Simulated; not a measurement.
## Single-point calculation, with input and output: Ga₇CuAs₈ (charge +1) (part 1 of 3)

Ga₇CuAs₈ (defect cell, 16 atoms in the cell, total charge +1), computed with DFT, LDA, plane waves, PAW, spin-polarised.

The structure derives from a Materials Project entry. Figures and captions count atoms from 1; the log counts them from 0 in places.

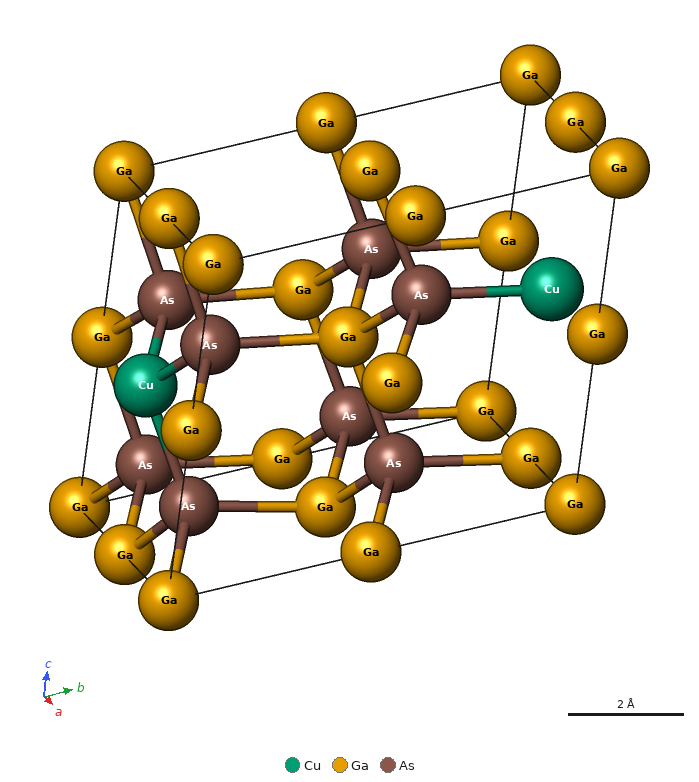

Figure 1. The structure (ball-and-stick view of the cell of the calculation, seen slightly off an axis). Near neighbours in the crystal (not all of them lie inside the picture): Cu has 4 As at 2.33 Å; Ga has 4 As at 2.43 to 2.44 Å; As has 4 Ga at 2.43 to 2.44 Å; As has 1 Cu at 2.33 Å and 3 Ga at 2.44 Å.

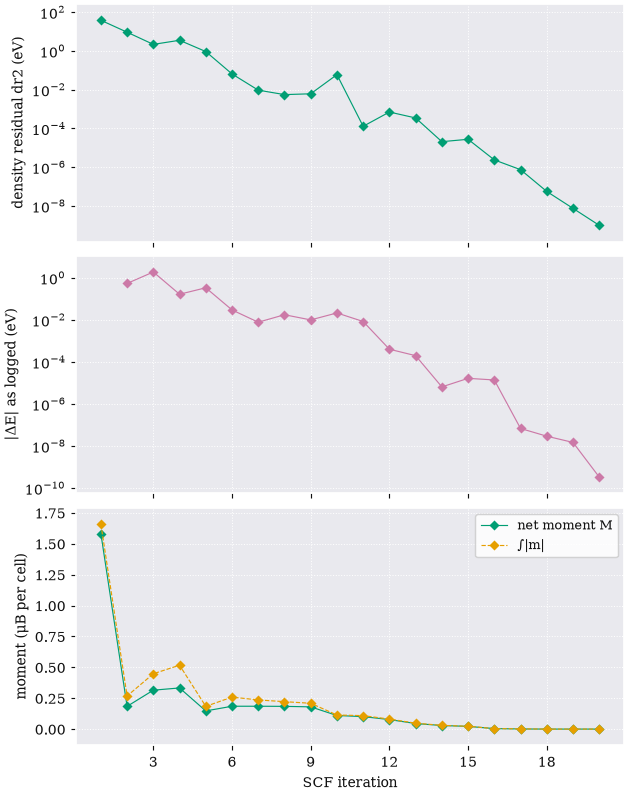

Figure 2. Convergence of the self-consistent field: density residual dr2, size of the energy change and magnetic moment against the SCF iteration. The residual falls unevenly and jumps up by a factor of two or more 2 times on the way down. The net moment goes from 1.6 to 0.0 μB per cell, and ∫|m| falls to zero.

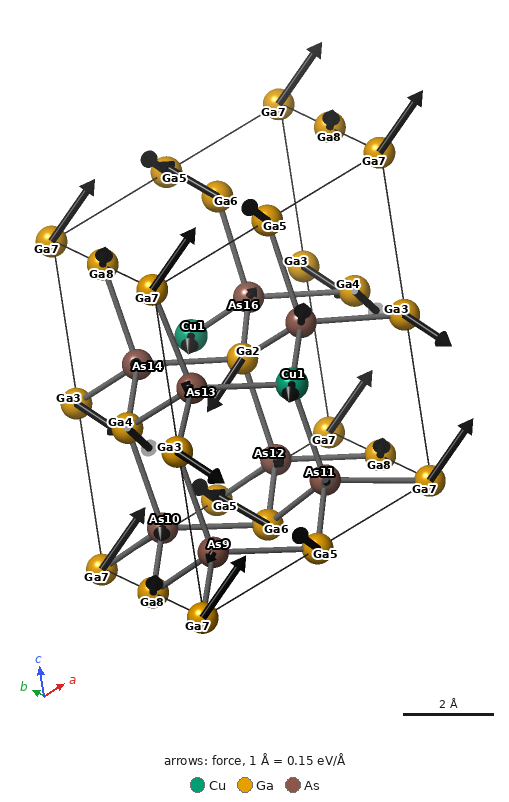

Figure 3. Forces on the atoms as black arrows (ball-and-stick view of the cell of the calculation, seen slightly off an axis; atoms are numbered from 1 in the order of the input). The largest act on Ga6, Ga7 (0.26 eV/Å); Ga4 (0.25 eV/Å); Ga2, Ga3, Ga5 (0.22 eV/Å); As15 (0.11 eV/Å), among others. The geometry is not a stationary point of this energy.

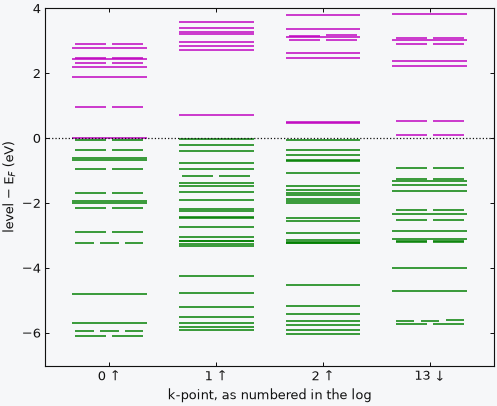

Figure 4. Kohn–Sham levels near the Fermi level (dotted) at the few k-points that the log prints; levels within 0.02 eV of each other stand side by side. The system is metallic on the full mesh.

The input and output of the run follow.

The input:
```yaml
crystal:
  lattice:
    - [0.0, 5.603381592, -5.603381592]
    - [5.603381592, 5.603381592, 0.0]
    - [5.603381592, 0.0, -5.603381592]
  atoms:
    - { symbol: Cu, position: [0.4985446536, 0.0002163385, 0.5016485311], spin: 2.0 }
    - { symbol: Ga, position: [0.501570794, 0.4971984204, 0.5046236987] }
    - { symbol: Ga, position: [-0.004436213, 0.0032327656, 0.5046478774] }
    - { symbol: Ga, position: [-0.0044445725, 0.4971846352, 0.504619633] }
    - { symbol: Ga, position: [0.5016179952, 0.0032702688, -0.0014370454] }
    - { symbol: Ga, position: [0.5015643535, 0.4971945088, -0.0014081588] }
    - { symbol: Ga, position: [-0.0045163939, 0.0032211599, -0.0013597186] }
    - { symbol: Ga, position: [-0.0014662599, 0.5001438009, 0.0016826037] }
    - { symbol: As, position: [0.1239719126, 0.1239638365, 0.1270457574] }
    - { symbol: As, position: [0.1239352943, 0.6255845682, 0.1270144453] }
    - { symbol: As, position: [0.6186313688, 0.1202925943, 0.1413910919] }
    - { symbol: As, position: [0.6223432446, 0.625618397, 0.1270122199] }
    - { symbol: As, position: [0.1382760398, 0.1202795905, 0.6217787639] }
    - { symbol: As, position: [0.1239336462, 0.6255810946, 0.625490682] }
    - { symbol: As, position: [0.6186769724, 0.1202796741, 0.6217238591] }
    - { symbol: As, position: [0.6186564691, 0.6399464098, 0.621712298] }
  host:
    lattice:
      - [0.0, 2.801690796, 2.801690796]
      - [2.801690796, 0.0, 2.801690796]
      - [2.801690796, 2.801690796, 0.0]
    atoms:
      - { symbol: Ga, position: [0.0, 0.0, 0.0] }
      - { symbol: As, position: [0.75, 0.75, 0.75] }
basis:
  ecutwfc: 420
  xc_grid: 2
kpoints:
  mp_grid: { grid: [3, 3, 3], shift: [0.5, 0.5, 0.5] }
hamiltonian:
  xc: lda
scf:
  occupations: { method: gaussian, width: 0.02 }
output:
  forces: true
  eigenvalues: true
magnetization:
  spin_polarized: true
total_charge: 1
```

Launched with:
```bash
dft run input.yaml --threads 4 --pin off --max-ram 8192MiB --backend cpu --events-out ev --progress --plain --runs-dir out
```

What the program printed:
```
Engine: dft, x86_64-unknown-linux-gnu
Pseudopotentials: kind: paw
Pseudopotential: Cu, paw, valence charge 19, recommended cutoff 420 eV (normal), Cu.paw
Pseudopotential: Ga, paw, valence charge 13, recommended cutoff 420 eV (normal), Ga.paw
Pseudopotential: As, paw, valence charge 15, recommended cutoff 420 eV (normal), As.paw
Functional definition: SPW92
  exchange = slater_x
  correlation = pw_c
Crystal: 16 atoms, lattice volume = 351.869 Å³
Basis set: ecut = 420 eV, 6855 PW (Γ), exchange–correlation on 108×108×108 points (8 copies of the dense FFT grid, shifted against one another)
Bands: 139, of which v1, the nominal top of the filled ones, is band 115 counted from 1 (114 counted from 0)
Symmetry: 1 space group operations
Space group: P1 (ITA 1), of the structure as read, at distance tolerance 7.1e-5 Å
Magnetic group: BNS 1.1 (UNI 1), of the structure as read, at distance tolerance 7.1e-5 Å
k-points: 14 of 27 (time reversal used)
Non-local potential: Cu, projectors of the file, l = 0: 3, l = 1: 2, l = 2: 3, l = 3: 1
Non-local potential: Ga, projectors of the file, l = 0: 2, l = 1: 2, l = 2: 3, l = 3: 1
Non-local potential: As, projectors of the file, l = 0: 2, l = 1: 2, l = 2: 3, l = 3: 1
PAW form: soft (Blöchl's): semilocal exchange-correlation on the pseudo side does not see the compensation charge
PAW frozen core: Cu, regenerated for the run's functional, and the local potential with it (the file was generated under x = pbe(κ = 0.804, μ = 0.2195149727645171), c = pbe(β = 0.06672455060314922))
PAW frozen core: Ga, regenerated for the run's functional, and the local potential with it (the file was generated under x = pbe(κ = 0.804, μ = 0.2195149727645171), c = pbe(β = 0.06672455060314922))
PAW frozen core: As, regenerated for the run's functional, and the local potential with it (the file was generated under x = pbe(κ = 0.804, μ = 0.2195149727645171), c = pbe(β = 0.06672455060314922))
PAW one-centre angular grid: Cu, 590 points (default); XC on 64 Gauss nodes
PAW one-centre angular grid: Ga, 590 points (default); XC on 64 Gauss nodes
PAW one-centre angular grid: As, 590 points (default); XC on 64 Gauss nodes
Initial density: superposition of atomic densities (chi_scale 0.1, normalization cell)
Starting moments: Σ|m| = 2 μB on 1 of 16 sites
Initial wavefunctions: pseudopotential atomic-orbital guess
Functional: x = slater, c = lda
```

Timing: the run behind this (16 atoms in its input) needed 70 s on 4 threads of Intel Xeon Platinum 8259CL (Skylake/Cascade Lake), with a peak memory of 1.9 GiB. The machine was shared, and the program was a development build.
